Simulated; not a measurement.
# Si on the Al site in AlAs: how the atoms around it move

Si on the Al site in AlAs, a crystal with space group F4̄3m: charge state −1, in a supercell of 54 atoms. The atoms were relaxed with r²SCAN.

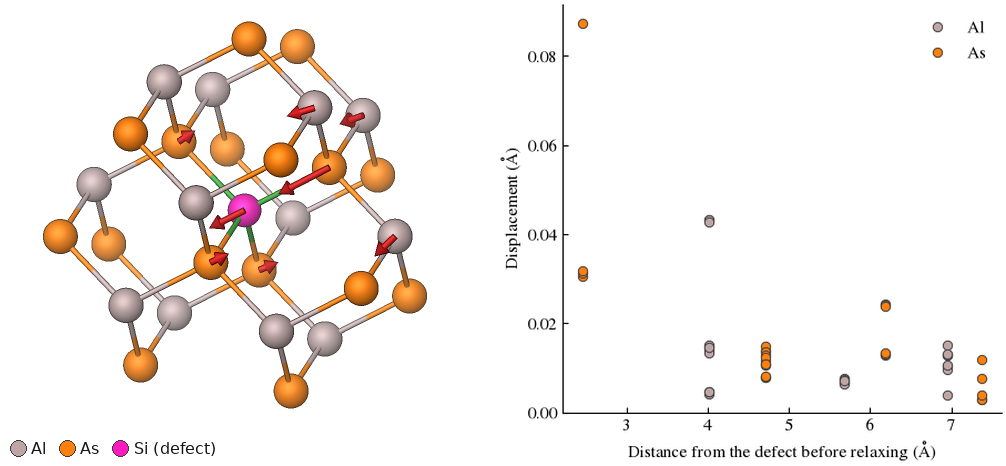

Left: the surroundings of the defect before relaxing, with arrows 17 times as long as the displacements. Right: how far each other atom moves.

The nearest neighbours of the Si atom are four As. Their distance from it shrinks from 2.46 to 2.43 Å on average. The largest displacement of another atom is 0.09 Å; beyond 6.0 Å, half the shortest distance between a defect and its periodic image, no atom moves by more than 0.03 Å.

Cost of the run (relaxation of atoms, r2SCAN, Al26SiAs27, 54 atoms, charge -1, k-mesh 2×2×2, cutoff 500 eV): 9.4 min of wall time on 4 threads of Arm Neoverse V1, shared host.
